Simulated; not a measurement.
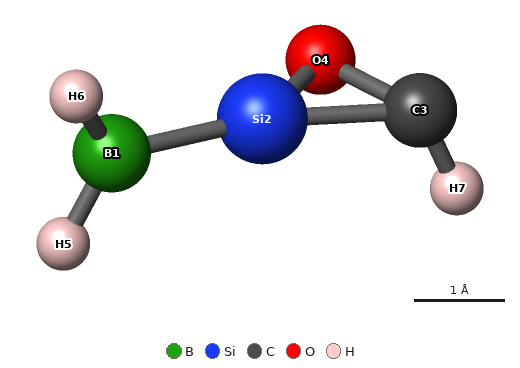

**Figure 1.** The input geometry (ball-and-stick view, seen at a tilt; atoms are numbered from 1 in the order of the input). Bond lengths as drawn: B–H 1.17 Å, B–Si 1.88 Å, C–H 1.10 Å, C–O 1.55 Å, C–Si 1.81 Å and O–Si 1.62 Å.

## CH3BOSi: geometry relaxation (part 1 of 2)

- system: CH3BOSi, SMILES B[Si]1=CO1
- method: RKS PBE0-D4/def2-TZVP

Figures and captions count atoms from 1; the log counts them from 0 in places.

**The input**
```yaml
crystal:
  periodic: [false, false, false]
  atoms:
    - {symbol: B, position_ang: [-1.182100, 1.058940, -0.466710]}
    - {symbol: Si, position_ang: [0.273350, -0.081510, -0.100510]}
    - {symbol: C, position_ang: [1.716910, -0.911140, 0.608670]}
    - {symbol: O, position_ang: [0.886390, -1.506540, -0.561330]}
    - {symbol: H, position_ang: [-2.197280, 0.936810, 0.106660]}
    - {symbol: H, position_ang: [-1.011060, 2.052870, -1.065370]}
    - {symbol: H, position_ang: [1.513790, -1.549420, 1.478590]}
basis:
  gaussian: {orbitals: def2-TZVP}
hamiltonian: {xc: pbe0, dispersion: d4}
relax: {f_tol: 0.005, max_steps: 200}
```

Run on 2 threads of Arm Neoverse V1, 23 GiB of memory available, shared host.

Launched with:
```bash
dft run in.yaml --threads 2 --pin off --events-out ev --progress --plain --max-ram 4352MiB
```

**Log**
```
Functional definition: PBE0
  name "PBE0"
  cite "Adamo & Barone, J. Chem. Phys. 110, 6158 (1999) doi:10.1063/1.478522"
  cite "Perdew, Burke & Ernzerhof, Phys. Rev. Lett. 77, 3865 (1996) doi:10.1103/PhysRevLett.77.3865"
  parent pbe
  parameter a = 0.25
  parameter kappa = 0.804
  parameter beta = 0.06672455060314922
  exchange = (1 - a)*pbe_x(kappa = kappa, mu = beta*pi^2/3) + a*exact_x
  correlation = pbe_c(beta = beta)
900 factors; their error is unknown
mean field evaluation 1: about -11665.9008 eV, gradient 6.1e1 eV
mean field evaluation 2: about -11569.8540 eV, gradient 1.9e2 eV
mean field evaluation 4: about -11673.1093 eV, gradient 2.8e1 eV
mean field evaluation 8: about -11675.3084 eV, gradient 5.0e-1 eV
mean field evaluation 16: about -11675.3389 eV, gradient 4.4e-3 eV
mean field -11675.33888155 eV, -429.0607900680 hartree, gradient 1.6e-5 eV, S^2 0.000000; 0 other end points of the search recorded, 0 dependent functions left out
the calculation of the forces begins
reference -11675.33891373 eV, -429.0607912507 hartree; 18, 18 occupied and 130, 130 virtual orbitals, 900 factors
relax step   1: F+E_penalty+E_count = -11675.44979771 eV  Δ(F+E_penalty+E_count) = +0.000e0 eV  max|allowed force component| = 8.813e-1 eV/Å  Δτ_max = 0.0000 Å  (32 SCF iters, accepted)
these checks for a lower state are left out or cut short: starts, cluster_reference, orbital_swaps, neighbouring_geometries, increment
900 factors; their error is unknown
mean field -11675.44205404 eV, -429.0645815871 hartree, gradient 1.2e-5 eV, S^2 0.000000; 0 other end points of the search recorded, 0 dependent functions left out
[... from here on the field's lines of each further geometry are left out, up to the last ...]
relax step   2: F+E_penalty+E_count = -11675.55281310 eV  Δ(F+E_penalty+E_count) = -1.030e-1 eV  max|allowed force component| = 1.194e0 eV/Å  Δτ_max = 0.1613 Å  (40 SCF iters, accepted)
relax step   3: F+E_penalty+E_count = -11675.59939110 eV  Δ(F+E_penalty+E_count) = -4.658e-2 eV  max|allowed force component| = 1.098e0 eV/Å  Δτ_max = 0.1949 Å  (41 SCF iters, accepted)
relax step   4: F+E_penalty+E_count = -11675.66445524 eV  Δ(F+E_penalty+E_count) = -6.506e-2 eV  max|allowed force component| = 9.398e-1 eV/Å  Δτ_max = 0.0961 Å  (35 SCF iters, accepted)
relax step   5: F+E_penalty+E_count = -11675.90164209 eV  Δ(F+E_penalty+E_count) = -2.372e-1 eV  max|allowed force component| = 1.203e0 eV/Å  Δτ_max = 0.2000 Å  (40 SCF iters, accepted)
relax step   6: F+E_penalty+E_count = -11676.17825369 eV  Δ(F+E_penalty+E_count) = -2.766e-1 eV  max|allowed force component| = 2.297e0 eV/Å  Δτ_max = 0.1957 Å  (38 SCF iters, accepted)
relax step   7: F+E_penalty+E_count = -11676.55797496 eV  Δ(F+E_penalty+E_count) = -3.797e-1 eV  max|allowed force component| = 1.570e0 eV/Å  Δτ_max = 0.1948 Å  (40 SCF iters, accepted)
relax step   8: F+E_penalty+E_count = -11676.92744054 eV  Δ(F+E_penalty+E_count) = -3.695e-1 eV  max|allowed force component| = 8.590e-1 eV/Å  Δτ_max = 0.1919 Å  (38 SCF iters, accepted)
relax step   9: F+E_penalty+E_count = -11677.04854596 eV  Δ(F+E_penalty+E_count) = -1.211e-1 eV  max|allowed force component| = 1.460e0 eV/Å  Δτ_max = 0.1922 Å  (39 SCF iters, accepted)
relax step  10: F+E_penalty+E_count = -11677.20173522 eV  Δ(F+E_penalty+E_count) = -1.532e-1 eV  max|allowed force component| = 1.709e0 eV/Å  Δτ_max = 0.1973 Å  (38 SCF iters, accepted)
relax step  11: F+E_penalty+E_count = -11677.24587269 eV  Δ(F+E_penalty+E_count) = -4.414e-2 eV  max|allowed force component| = 1.036e0 eV/Å  Δτ_max = 0.1955 Å  (37 SCF iters, accepted)
relax step  12: F+E_penalty+E_count = -11677.35564621 eV  Δ(F+E_penalty+E_count) = -1.098e-1 eV  max|allowed force component| = 7.205e-1 eV/Å  Δτ_max = 0.1930 Å  (39 SCF iters, accepted)
relax step  13: F+E_penalty+E_count = -11677.40001198 eV  Δ(F+E_penalty+E_count) = -4.437e-2 eV  max|allowed force component| = 5.655e-1 eV/Å  Δτ_max = 0.1566 Å  (33 SCF iters, accepted)
relax step  14: F+E_penalty+E_count = -11677.43056954 eV  Δ(F+E_penalty+E_count) = -3.056e-2 eV  max|allowed force component| = 3.373e-1 eV/Å  Δτ_max = 0.1051 Å  (34 SCF iters, accepted)
relax step  15: F+E_penalty+E_count = -11677.43496412 eV  Δ(F+E_penalty+E_count) = -4.395e-3 eV  max|allowed force component| = 3.072e-1 eV/Å  Δτ_max = 0.0517 Å  (34 SCF iters, accepted)
relax step  16: F+E_penalty+E_count = -11677.43848489 eV  Δ(F+E_penalty+E_count) = -3.521e-3 eV  max|allowed force component| = 1.612e-1 eV/Å  Δτ_max = 0.0382 Å  (33 SCF iters, accepted)
relax step  17: F+E_penalty+E_count = -11677.44152299 eV  Δ(F+E_penalty+E_count) = -3.038e-3 eV  max|allowed force component| = 1.380e-1 eV/Å  Δτ_max = 0.0512 Å  (34 SCF iters, accepted)
relax step  18: F+E_penalty+E_count = -11677.44245867 eV  Δ(F+E_penalty+E_count) = -9.357e-4 eV  max|allowed force component| = 1.022e-1 eV/Å  Δτ_max = 0.0149 Å  (35 SCF iters, accepted)
relax step  19: F+E_penalty+E_count = -11677.44295796 eV  Δ(F+E_penalty+E_count) = -4.993e-4 eV  max|allowed force component| = 3.021e-2 eV/Å  Δτ_max = 0.0395 Å  (33 SCF iters, accepted)
relax step  20: F+E_penalty+E_count = -11677.44312284 eV  Δ(F+E_penalty+E_count) = -1.649e-4 eV  max|allowed force component| = 2.269e-2 eV/Å  Δτ_max = 0.0095 Å  (36 SCF iters, accepted)
relax step  21: F+E_penalty+E_count = -11677.44318189 eV  Δ(F+E_penalty+E_count) = -5.905e-5 eV  max|allowed force component| = 3.617e-2 eV/Å  Δτ_max = 0.0033 Å  (36 SCF iters, accepted)
relax step  22: F+E_penalty+E_count = -11677.44328579 eV  Δ(F+E_penalty+E_count) = -1.039e-4 eV  max|allowed force component| = 2.042e-2 eV/Å  Δτ_max = 0.0058 Å  (36 SCF iters, accepted)
relax step  23: F+E_penalty+E_count = -11677.44314521 eV  Δ(F+E_penalty+E_count) = +1.406e-4 eV  max|allowed force component| = 6.207e-2 eV/Å  Δτ_max = 0.0099 Å  (36 SCF iters, rejected (line search))
relax step  24: F+E_penalty+E_count = -11677.44337014 eV  Δ(F+E_penalty+E_count) = -8.435e-5 eV  max|allowed force component| = 1.069e-2 eV/Å  Δτ_max = 0.0049 Å  (35 SCF iters, accepted)
relax step  25: F+E_penalty+E_count = -11677.44340564 eV  Δ(F+E_penalty+E_count) = -3.550e-5 eV  max|allowed force component| = 1.267e-2 eV/Å  Δτ_max = 0.0052 Å  (36 SCF iters, accepted)
relax step  26: F+E_penalty+E_count = -11677.44158895 eV  Δ(F+E_penalty+E_count) = +1.817e-3 eV  max|allowed force component| = 2.840e-1 eV/Å  Δτ_max = 0.0076 Å  (35 SCF iters, rejected (line search))
relax step  27: F+E_penalty+E_count = -11677.44341212 eV  Δ(F+E_penalty+E_count) = -6.483e-6 eV  max|allowed force component| = 5.566e-3 eV/Å  Δτ_max = 0.0038 Å  (35 SCF iters, accepted)
the calculation of the forces begins
reference -11677.32277810 eV, -429.1336969215 hartree; 18, 18 occupied and 130, 130 virtual orbitals, 900 factors
relax step  28: F+E_penalty+E_count = -11677.44341597 eV  Δ(F+E_penalty+E_count) = -3.849e-6 eV  max|allowed force component| = 8.165e-4 eV/Å  Δτ_max = 0.0010 Å  (36 SCF iters, accepted)
900 factors; their error is unknown
mean field evaluation 224: about -11677.3227 eV, gradient 1.1e-4 eV
```

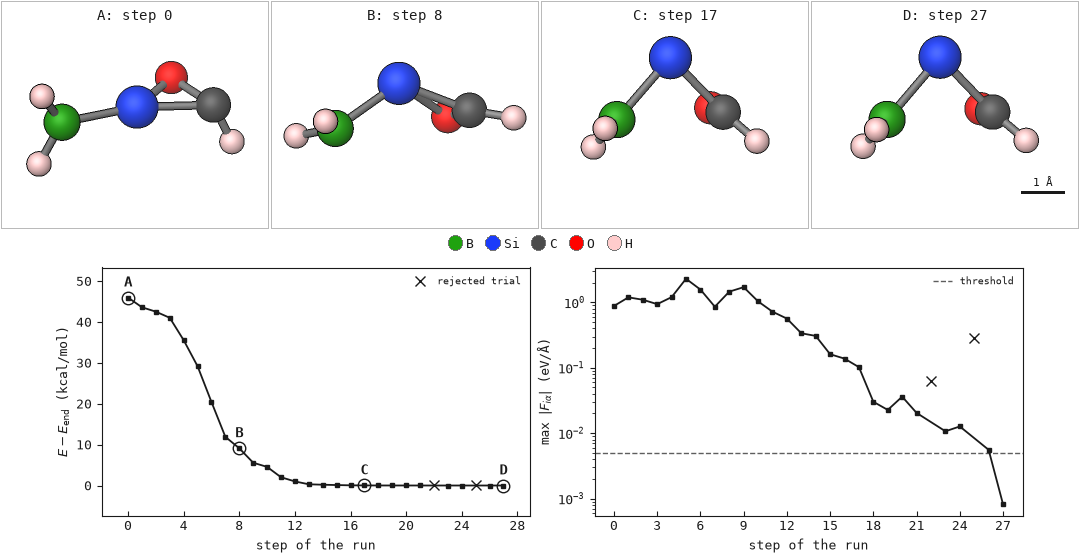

**Figure 2.** Frames of the relaxation (ball-and-stick view, seen at a tilt) above the curves, on which the letters mark them (the first geometry is step 0 here and step 1 in the log).

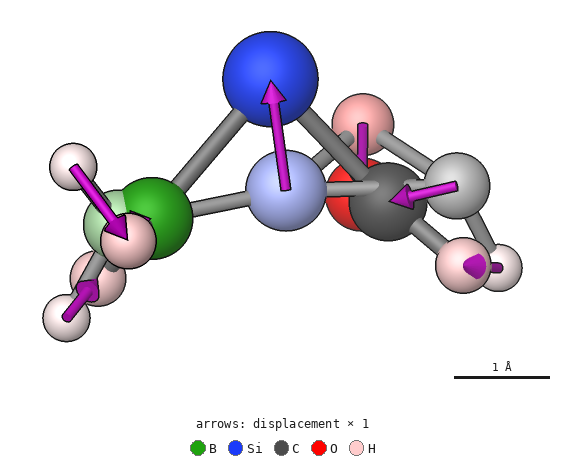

**Figure 3.** Start (faint) and end (solid) with the displacements as pink arrows, at true length (ball-and-stick view, seen at a tilt). The two geometries are laid on each other by the best rigid fit. The energy falls by 46.0 kcal/mol in 27 geometry steps. Largest force component: 0.88 eV/Å at the start, 0.00082 eV/Å at the end. The line search rejected the trial steps at points 22, 25 (counted from 0) and went back. The atom that moves furthest after the best rigid fit is Si2 (1.19 Å). Largest moves by element: Si 1.19 Å, H 1.01 Å, O 0.83 Å, C 0.77 Å, B 0.36 Å. Among the contacts that change: Si2–O4 1.618 → 2.313 Å, C3–O4 1.553 → 1.226 Å, B1–Si2 1.885 → 1.971 Å, Si2–C3 1.810 → 1.865 Å. Bonds break: Si2–O4 (1.62 → 2.31 Å). Among the angles that change: B1–Si2–C3 165.8° → 88.0°, Si2–C3–O4 56.9° → 94.7°, Si2–C3–H7 115.4° → 143.2°. (Atoms are counted from 1 in the order of the input.)

```
mean field -11677.32274819 eV, -429.1336958223 hartree, gradient 1.6e-5 eV, S^2 0.000000; 1 other end points of the search recorded, 0 dependent functions left out
the calculation of the forces begins
reference -11677.32277810 eV, -429.1336969215 hartree; 18, 18 occupied and 130, 130 virtual orbitals, 900 factors
Total energy: -11677.44344588 eV, -429.1381313807 hartree
Atom 0 at    -0.843534     0.937635    -0.381667 Å, force    -0.000449    -0.000817    -0.000283 eV/Å
Atom 1 at     0.653333    -0.018915    -1.234581 Å, force     0.000159    -0.000056    -0.000663 eV/Å
Atom 2 at     0.970282    -0.849051     0.405067 Å, force    -0.000352     0.000024    -0.000107 eV/Å
Atom 3 at     0.341347    -1.863258     0.126265 Å, force    -0.000170     0.000301    -0.000427 eV/Å
Atom 4 at    -1.881716     0.409089    -0.109280 Å, force     0.000102     0.000272     0.000225 eV/Å
Atom 5 at    -0.734028     2.115871    -0.174491 Å, force     0.000487    -0.000189     0.000443 eV/Å
Atom 6 at     1.494316    -0.731361     1.368688 Å, force     0.000224     0.000466     0.000812 eV/Å
Dipole moment:     0.200508     0.288663     0.180492 e Å
```

**Trajectory as extended XYZ (Å, eV, eV/Å), 28 frames, from step=1 to step=28**
```
7
Properties=species:S:1:pos:R:3:forces:R:3 step=1 energy=-11675.44980
B    -1.1821    1.0589   -0.4667   -0.1319   0.2366  -0.1765
Si    0.2733   -0.0815   -0.1005    0.8813  -0.1726   0.6322
C     1.7169   -0.9111    0.6087   -0.7848   0.3299  -0.5020
O     0.8864   -1.5065   -0.5613    0.0389  -0.4127  -0.0868
H    -2.1973    0.9368    0.1067   -0.4152  -0.3749   0.2099
H    -1.0111    2.0529   -1.0654    0.2223   0.4256  -0.2406
H     1.5138   -1.5494    1.4786    0.1895  -0.0319   0.1638
7
Properties=species:S:1:pos:R:3:forces:R:3 step=2 energy=-11675.55281
B    -1.1670    1.1016   -0.4565   -0.5109   0.1471  -0.0919
Si    0.2683   -0.0859   -0.0817    0.9079  -0.1316   0.4353
C     1.7252   -0.9244    0.5491   -1.1944   0.1344  -0.1527
O     0.7733   -1.5753   -0.5037    0.1983  -0.2899   0.0749
H    -2.2502    0.8343   -0.0060    0.2642  -0.0373  -0.0954
H    -0.9596    2.1418   -0.9959    0.0459   0.0511   0.0667
H     1.6100   -1.4922    1.4946    0.2889   0.1261  -0.2369
7
Properties=species:S:1:pos:R:3:forces:R:3 step=3 energy=-11675.59939
B    -1.1652    1.1119   -0.5082   -0.2741   0.5264   0.2944
Si    0.2628   -0.1047   -0.0921    0.2626  -0.0738  -0.2003
C     1.6965   -0.9212    0.4874   -1.0981  -0.5804   0.6133
O     0.6518   -1.6771   -0.4149    0.4799   0.2756   0.3730
H    -2.2636    0.7403   -0.1276    0.5189   0.2125  -0.3210
H    -0.9065    2.2560   -0.8471   -0.2332  -0.6802   0.1049
H     1.7243   -1.4052    1.5025    0.3440   0.3197  -0.8644
7
Properties=species:S:1:pos:R:3:forces:R:3 step=4 energy=-11675.66446
B    -1.1547    1.1454   -0.4419   -0.3388   0.1274  -0.2365
Si    0.2644   -0.0992   -0.0622   -0.0541   0.3173  -0.2291
C     1.6776   -0.9279    0.4820   -0.9398  -0.7134   0.6500
O     0.6166   -1.6861   -0.3774    0.5650   0.1599   0.3564
H    -2.2768    0.7301   -0.2222    0.5108   0.2203  -0.0352
H    -0.9236    2.2583   -0.8556   -0.0795  -0.4102   0.2780
H     1.7965   -1.4206    1.4774    0.3364   0.2986  -0.7836
7
Properties=species:S:1:pos:R:3:forces:R:3 step=5 energy=-11675.90164
B    -1.1609    1.1799   -0.4576   -0.0935  -0.5654   0.1378
Si    0.2449   -0.1040   -0.1426   -0.1190   1.2034  -0.0790
C     1.5502   -0.9700    0.5433   -0.8873  -0.2476   0.1019
O     0.5906   -1.7321   -0.3153    0.9487  -0.7091   0.8723
H    -2.2750    0.7367   -0.3215    0.3002   0.0467  -0.1316
H    -0.9456    2.2988   -0.7717    0.1445   0.1696   0.1203
H     1.9958   -1.4093    1.4653   -0.2936   0.1024  -1.0217
7
Properties=species:S:1:pos:R:3:forces:R:3 step=6 energy=-11676.17825
B    -1.1611    1.2044   -0.4610   -0.2866  -1.0628   0.4515
Si    0.2297   -0.0902   -0.2361   -0.8254   2.2972  -0.8770
C     1.3960   -0.9770    0.5826    1.8072  -1.6915   1.6249
O     0.5647   -1.7914   -0.1536    0.6484  -0.9518   0.9355
H    -2.2621    0.7097   -0.4660    0.2403   0.1586  -0.2967
H    -0.9375    2.3399   -0.6437    0.2135   0.3982   0.0638
H     2.1703   -1.3954    1.3778   -1.7975   0.8521  -1.9019
```

Time and hardware: the PBE0-D4/def2-TZVP relaxation behind this (7 atoms in its input) took 80 s of wall time on 2 threads of Arm Neoverse V1. The machine was shared with other jobs. The program was a development build.
